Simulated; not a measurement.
**Geometry relaxation, with input and output: GaSb (part 1 of 2)**

GaSb (F-43m, 2 atoms in the cell), computed with DFT, LDA, plane waves, PAW, no spin polarisation.

The structure derives from an entry of the Crystallography Open Database. Figures and captions count atoms from 1; the log counts them from 0 in places.

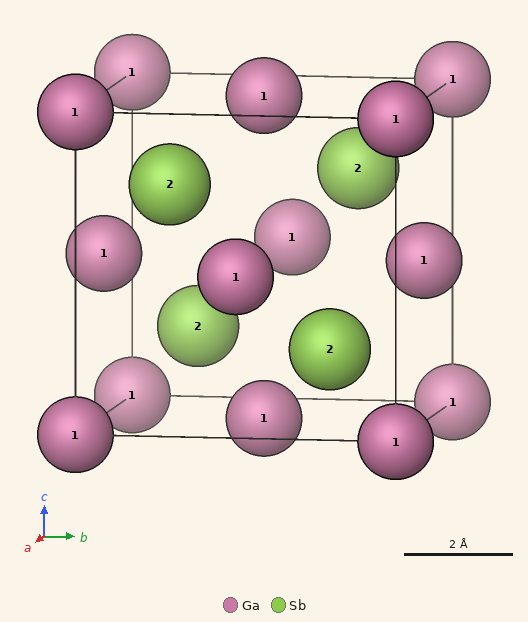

*The input geometry (spheres-only view of the cell 4 times as large as that of the calculation, set on its symmetry axes, seen slightly off an axis; atoms are numbered from 1 in the order of the input).*

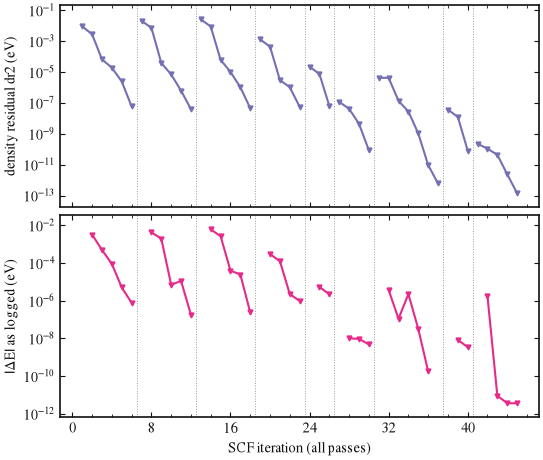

*Convergence of the self-consistent field: density residual dr2 and size of the energy change against the SCF iteration. The dotted lines part the SCF passes of the relaxation: geometry steps, rejected trials and re-solves on a re-selected basis.*

The 9 passes take 3 to 7 iterations each, 45 in all.

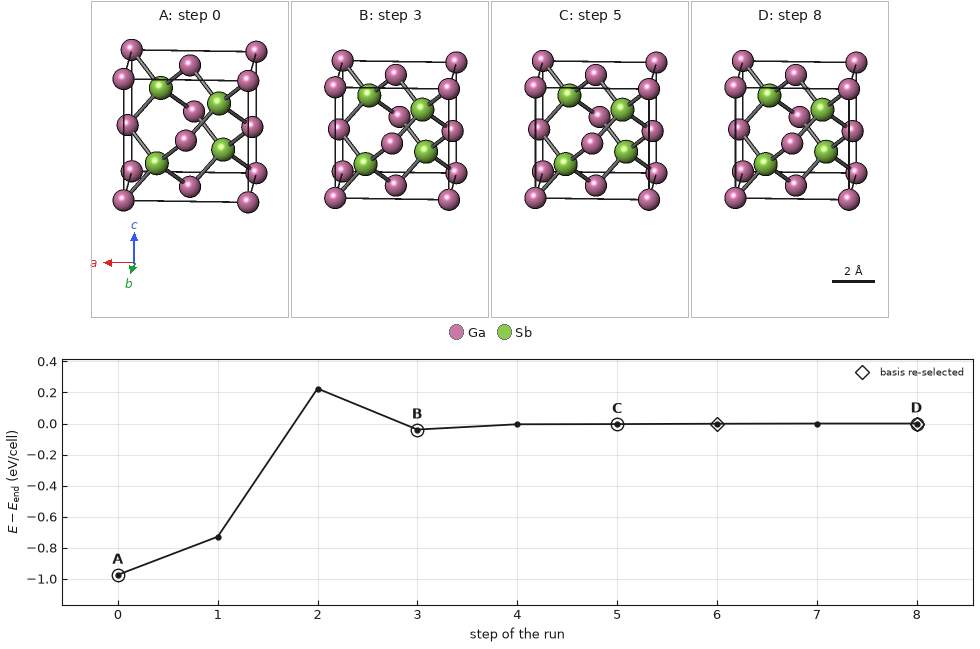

*Frames of the relaxation (ball-and-stick view of the cell 4 times as large as that of the calculation, set on its symmetry axes, seen at an oblique angle) above the curves, on which the letters mark them (the first geometry is step 0 here and step 1 in the log).*

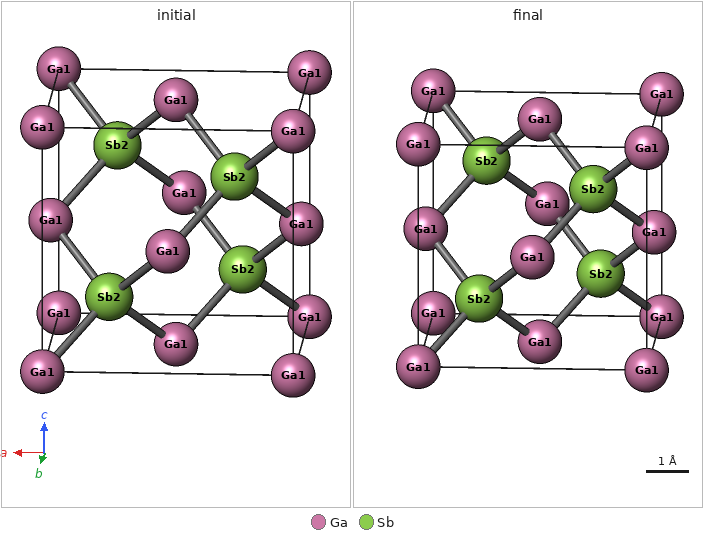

*Before (left) and after (right) the relaxation, at one scale (ball-and-stick view of the cell 4 times as large as that of the calculation, set on its symmetry axes, seen at an oblique angle).*

Over 6 geometry steps the energy rises by 0.974 eV per cell of the calculation. All forces vanish by symmetry, so only the cell relaxes. Pressure: 0.00 GPa at the start and 30.00 GPa at the end. 1 further SCF at an unchanged geometry re-selected the plane-wave basis for the new cell. The atoms keep their places relative to the cell (all moves are under 0.005 Å). The volume changes by −24.5 %, with a = b = c 6.050 → 5.510 Å (−8.9 %). Among the contacts that change: Ga1–Sb2 2.620 → 2.386 Å. The space group stays F-43m (No. 216). The energy change given includes the shifts at the re-selections in mid-walk, which come without any move. A last SCF at the same geometry on a re-selected plane-wave basis shifts the energy by +0.0 meV per cell of the calculation. (Atoms are counted from 1 in the order of the input.)

The input that produced these results follows, with the program's output.

Input file:
```yaml
crystal:
  lattice:
    - [0.0, 3.0250672251, 3.0250672251]
    - [3.0250672251, 0.0, 3.0250672251]
    - [3.0250672251, 3.0250672251, 0.0]
  atoms:
    - { symbol: Ga, position: [0.0, 0.0, 0.0] }
    - { symbol: Sb, position: [0.75, 0.75, 0.75] }
basis:
  ecutwfc: 420
kpoints:
  mp_grid: { grid: [12, 12, 12] }
hamiltonian:
  xc: lda
scf:
  occupations: { method: fermi_dirac, width: 0.15 }
  n_extra_bands: 1
  mixing: { preconditioner: local_kerker }
output:
  forces: true
  eigenvalues: true
  stress: true
relax:
  adjacent_minimum: "off"
  f_tol: 0.001
  max_steps: 60
  cell: { stress_tol: 0.02, p_target: 30.0 }
```

Launched with:
```bash
dft run input.yaml --threads 1 --pin off --max-ram 3072MiB --backend cpu --events-out ev --progress --plain --runs-dir out
```

Log:
```
scf.n_extra_bands = 1 over 14 filled bands (N_el = 28.0): the run solves 15 bands
Engine: dft, aarch64-unknown-linux-gnu
Pseudopotentials: kind: paw
Pseudopotential: Ga, paw, valence charge 13, recommended cutoff 420 eV (normal), Ga.paw
Pseudopotential: Sb, paw, valence charge 15, recommended cutoff 420 eV (normal), Sb.paw
Functional definition: SPW92
  exchange = slater_x
  correlation = pw_c
Crystal: 2 atoms, lattice volume = 55.365 Å³
Basis set: ecut = 420 eV, 1067 PW (Γ)
Bands: 15, of which v1, the nominal top of the filled ones, is band 14 counted from 1 (13 counted from 0)
Symmetry: 24 space group operations
Space group: F-43m (ITA 216), of the structure as read, at distance tolerance 3.8e-5 Å
k-points: 72 of 1728 (time reversal used)
Non-local potential: Ga, projectors of the file, l = 0: 2, l = 1: 2, l = 2: 3, l = 3: 1
Non-local potential: Sb, projectors of the file, l = 0: 2, l = 1: 2, l = 2: 2, l = 3: 2
PAW form: soft (Blöchl's): semilocal exchange-correlation on the pseudo side does not see the compensation charge
PAW frozen core: Ga, regenerated for the run's functional, and the local potential with it (the file was generated under x = pbe(κ = 0.804, μ = 0.2195149727645171), c = pbe(β = 0.06672455060314922))
PAW frozen core: Sb, regenerated for the run's functional, and the local potential with it (the file was generated under x = pbe(κ = 0.804, μ = 0.2195149727645171), c = pbe(β = 0.06672455060314922))
PAW one-centre angular grid: Ga, 590 points (default); XC on 64 Gauss nodes
PAW one-centre angular grid: Sb, 590 points (default); XC on 64 Gauss nodes
Initial density: superposition of atomic densities (neutral atoms: chi_scale 0, normalization atom), corrected by the library's trained network
Initial wavefunctions: pseudopotential atomic-orbital guess
Functional: x = slater, c = lda
SCF iter   1: F=—  HF=-10043.059093 eV  |F-HF|=—  |Δ(HF+E_count)|=         —  Δρ=5.96e-3  dr2=9.19e-3  ethr=1.77e-3  ⟨swp⟩=5.3  Hψ=5510  notcnv=0
SCF iter   2: F=—  HF=-10043.055826 eV  |F-HF|=—  |Δ(HF+E_count)|=   3.27e-3  Δρ=3.20e-3  dr2=2.85e-3  ethr=3.28e-5  ⟨swp⟩=2.2  Hψ=2274  notcnv=0
SCF iter   3: F=—  HF=-10043.055323 eV  |F-HF|=—  |Δ(HF+E_count)|=   5.03e-4  Δρ=4.72e-4  dr2=6.70e-5  ethr=1.02e-5  ⟨swp⟩=2.0  Hψ=2090  notcnv=0
SCF iter   4: F=—  HF=-10043.055232 eV  |F-HF|=—  |Δ(HF+E_count)|=   9.11e-5  Δρ=2.01e-4  dr2=1.92e-5  ethr=2.39e-7  ⟨swp⟩=2.0  Hψ=1758  notcnv=0
SCF iter   5: F=—  HF=-10043.055227 eV  |F-HF|=—  |Δ(HF+E_count)|=   5.09e-6  Δρ=9.10e-5  dr2=2.47e-6  ethr=6.84e-8  ⟨swp⟩=2.0  Hψ=2091  notcnv=0
SCF iter   6: F=-10043.055226 eV  HF=-10043.055226 eV  |F-HF|=3.42e-9  |Δ(HF+E_count)|=   7.80e-7  Δρ=1.19e-5  dr2=5.92e-8  ethr=3.57e-10  ⟨swp⟩=4.2  Hψ=5619  notcnv=0
SCF 1 converged in 6 iterations: F = -10043.055226 eV  dr2 = 5.92e-8
  greatest PAW one-centre occupation: 0.998 electrons in one spin orbital (limit 2), on the Sb atom at site 1 (counted from 0), in its partial waves of l = 2
relax step   1: F+E_penalty+E_count = -10043.05522622 eV  Δ(F+E_penalty+E_count) = +0.000e0 eV  max|allowed force component| = 1.850e-16 eV/Å  Δτ_max = 0.0000 Å  P = -0.000 GPa  Ω = 55.365 Å³  (6 SCF iters, dr2 threshold 1.00e-7 eV, accepted)
Crystal: 2 atoms, lattice volume = 47.656 Å³
Basis set: ecut = 420 eV, 941 PW (Γ)
Initial density: handed on by an earlier stage of this run
Initial wavefunctions: those handed on with the density
iter 1 solved again at ethr=7.34e-5 eV; its pass at ethr=3.10e-3 eV (dr2=2.06e-2 eV) is discarded
SCF iter   1: F=—  HF=-10042.816548 eV  |F-HF|=—  |Δ(HF+E_count)|=         —  Δρ=6.28e-3  dr2=2.10e-2  ethr=7.34e-5  ⟨swp⟩=1.3  Hψ=6755  notcnv=0
SCF iter   2: F=—  HF=-10042.812269 eV  |F-HF|=—  |Δ(HF+E_count)|=   4.28e-3  Δρ=3.71e-3  dr2=7.51e-3  ethr=7.34e-5  ⟨swp⟩=1.0  Hψ=1080  notcnv=0
SCF iter   3: F=—  HF=-10042.810269 eV  |F-HF|=—  |Δ(HF+E_count)|=   2.00e-3  Δρ=3.96e-4  dr2=3.95e-5  ethr=2.68e-5  ⟨swp⟩=2.0  Hψ=1368  notcnv=0
SCF iter   4: F=—  HF=-10042.810276 eV  |F-HF|=—  |Δ(HF+E_count)|=   7.08e-6  Δρ=1.40e-4  dr2=7.02e-6  ethr=1.41e-7  ⟨swp⟩=2.0  Hψ=1737  notcnv=0
SCF iter   5: F=—  HF=-10042.810265 eV  |F-HF|=—  |Δ(HF+E_count)|=   1.14e-5  Δρ=3.86e-5  dr2=6.29e-7  ethr=2.51e-8  ⟨swp⟩=2.0  Hψ=1728  notcnv=0
SCF iter   6: F=-10042.810265 eV  HF=-10042.810264 eV  |F-HF|=2.73e-9  |Δ(HF+E_count)|=   1.81e-7  Δρ=1.17e-5  dr2=3.93e-8  ethr=7.14e-10  ⟨swp⟩=5.9  Hψ=5149  notcnv=0
SCF 2 converged in 6 iterations: F = -10042.810265 eV  dr2 = 3.93e-8
relax step   2: F+E_penalty+E_count = -10042.81026450 eV  Δ(F+E_penalty+E_count) = +2.450e-1 eV  max|allowed force component| = 3.701e-17 eV/Å  Δτ_max = 0.0000 Å  P = +11.841 GPa  Ω = 47.656 Å³  energy of the carried Pulay correction = +1.624e-3 eV  (6 SCF iters, dr2 threshold 2.00e-7 eV, accepted)
Crystal: 2 atoms, lattice volume = 40.698 Å³
Basis set: ecut = 420 eV, 821 PW (Γ)
iter 1 solved again at ethr=9.20e-5 eV; its pass at ethr=3.10e-3 eV (dr2=2.58e-2 eV) is discarded
SCF iter   1: F=—  HF=-10041.865089 eV  |F-HF|=—  |Δ(HF+E_count)|=         —  Δρ=8.64e-3  dr2=2.64e-2  ethr=9.20e-5  ⟨swp⟩=1.2  Hψ=6733  notcnv=0
SCF iter   2: F=—  HF=-10041.858885 eV  |F-HF|=—  |Δ(HF+E_count)|=   6.20e-3  Δρ=4.94e-3  dr2=9.04e-3  ethr=9.20e-5  ⟨swp⟩=1.0  Hψ=1080  notcnv=0
SCF iter   3: F=—  HF=-10041.856200 eV  |F-HF|=—  |Δ(HF+E_count)|=   2.69e-3  Δρ=6.04e-4  dr2=6.30e-5  ethr=3.23e-5  ⟨swp⟩=2.0  Hψ=1368  notcnv=0
SCF iter   4: F=—  HF=-10041.856240 eV  |F-HF|=—  |Δ(HF+E_count)|=   4.01e-5  Δρ=2.07e-4  dr2=1.03e-5  ethr=2.25e-7  ⟨swp⟩=2.0  Hψ=1731  notcnv=0
SCF iter   5: F=—  HF=-10041.856215 eV  |F-HF|=—  |Δ(HF+E_count)|=   2.48e-5  Δρ=4.95e-5  dr2=1.05e-6  ethr=3.67e-8  ⟨swp⟩=2.0  Hψ=1731  notcnv=0
SCF iter   6: F=-10041.856215 eV  HF=-10041.856215 eV  |F-HF|=1.72e-8  |Δ(HF+E_count)|=   2.41e-7  Δρ=1.31e-5  dr2=4.53e-8  ethr=7.14e-10  ⟨swp⟩=6.0  Hψ=5351  notcnv=0
SCF 3 converged in 6 iterations: F = -10041.856215 eV  dr2 = 4.53e-8
relax step   3: F+E_penalty+E_count = -10041.85621485 eV  Δ(F+E_penalty+E_count) = +9.540e-1 eV  max|allowed force component| = 9.252e-18 eV/Å  Δτ_max = 0.0000 Å  P = +35.057 GPa  Ω = 40.698 Å³  energy of the carried Pulay correction = +3.316e-3 eV  (6 SCF iters, dr2 threshold 2.00e-7 eV, accepted)
Crystal: 2 atoms, lattice volume = 42.019 Å³
Basis set: ecut = 420 eV, 869 PW (Γ)
iter 1 solved again at ethr=4.62e-6 eV; its pass at ethr=3.10e-3 eV (dr2=1.29e-3 eV) is discarded
SCF iter   1: F=—  HF=-10042.120604 eV  |F-HF|=—  |Δ(HF+E_count)|=         —  Δρ=1.98e-3  dr2=1.32e-3  ethr=4.62e-6  ⟨swp⟩=2.0  Hψ=7025  notcnv=0
SCF iter   2: F=—  HF=-10042.120302 eV  |F-HF|=—  |Δ(HF+E_count)|=   3.03e-4  Δρ=1.11e-3  dr2=4.50e-4  ethr=4.62e-6  ⟨swp⟩=1.0  Hψ=1080  notcnv=0
SCF iter   3: F=—  HF=-10042.120175 eV  |F-HF|=—  |Δ(HF+E_count)|=   1.27e-4  Δρ=1.26e-4  dr2=3.06e-6  ethr=1.61e-6  ⟨swp⟩=2.0  Hψ=1367  notcnv=0
SCF iter   4: F=—  HF=-10042.120177 eV  |F-HF|=—  |Δ(HF+E_count)|=   2.30e-6  Δρ=5.94e-5  dr2=1.05e-6  ethr=7.14e-10  ⟨swp⟩=7.4  Hψ=6019  notcnv=0
SCF iter   5: F=-10042.120176 eV  HF=-10042.120176 eV  |F-HF|=5.03e-8  |Δ(HF+E_count)|=   9.80e-7  Δρ=1.07e-5  dr2=5.64e-8  ethr=7.14e-10  ⟨swp⟩=3.5  Hψ=4815  notcnv=0
SCF 4 converged in 5 iterations: F = -10042.120176 eV  dr2 = 5.64e-8
relax step   4: F+E_penalty+E_count = -10042.12017631 eV  Δ(F+E_penalty+E_count) = -2.640e-1 eV  max|allowed force component| = 3.701e-17 eV/Å  Δτ_max = 0.0000 Å  P = +29.206 GPa  Ω = 42.019 Å³  energy of the carried Pulay correction = +2.976e-3 eV  (5 SCF iters, dr2 threshold 2.00e-7 eV, accepted)
Crystal: 2 atoms, lattice volume = 41.835 Å³
iter 1 solved again at ethr=7.73e-8 eV; its pass at ethr=3.10e-3 eV (dr2=2.16e-5 eV) is discarded
SCF iter   1: F=—  HF=-10042.086198 eV  |F-HF|=—  |Δ(HF+E_count)|=         —  Δρ=2.60e-4  dr2=2.26e-5  ethr=7.73e-8  ⟨swp⟩=3.2  Hψ=7064  notcnv=0
SCF iter   2: F=—  HF=-10042.086193 eV  |F-HF|=—  |Δ(HF+E_count)|=   5.44e-6  Δρ=1.46e-4  dr2=7.56e-6  ethr=7.73e-8  ⟨swp⟩=1.0  Hψ=1080  notcnv=0
SCF iter   3: F=-10042.086190 eV  HF=-10042.086190 eV  |F-HF|=9.30e-9  |Δ(HF+E_count)|=   2.23e-6  Δρ=1.91e-5  dr2=6.42e-8  ethr=7.14e-10  ⟨swp⟩=4.0  Hψ=5260  notcnv=0
SCF 5 converged in 3 iterations: F = -10042.086190 eV  dr2 = 6.42e-8
relax step   5: F+E_penalty+E_count = -10042.08619042 eV  Δ(F+E_penalty+E_count) = +3.399e-2 eV  max|allowed force component| = 3.354e-17 eV/Å  Δτ_max = 0.0000 Å  P = +29.972 GPa  Ω = 41.835 Å³  energy of the carried Pulay correction = +3.023e-3 eV  (3 SCF iters, dr2 threshold 2.00e-7 eV, accepted)
Crystal: 2 atoms, lattice volume = 41.828 Å³
iter 1 solved again at ethr=4.72e-10 eV; its pass at ethr=3.10e-3 eV (dr2=1.32e-7 eV) is discarded
```

The run behind this (2 atoms in its input) took 53 s of wall time on one thread of Arm Neoverse V1, with a peak memory of 0.37 GiB. The host was shared, so the time is rough. The program was a development build.
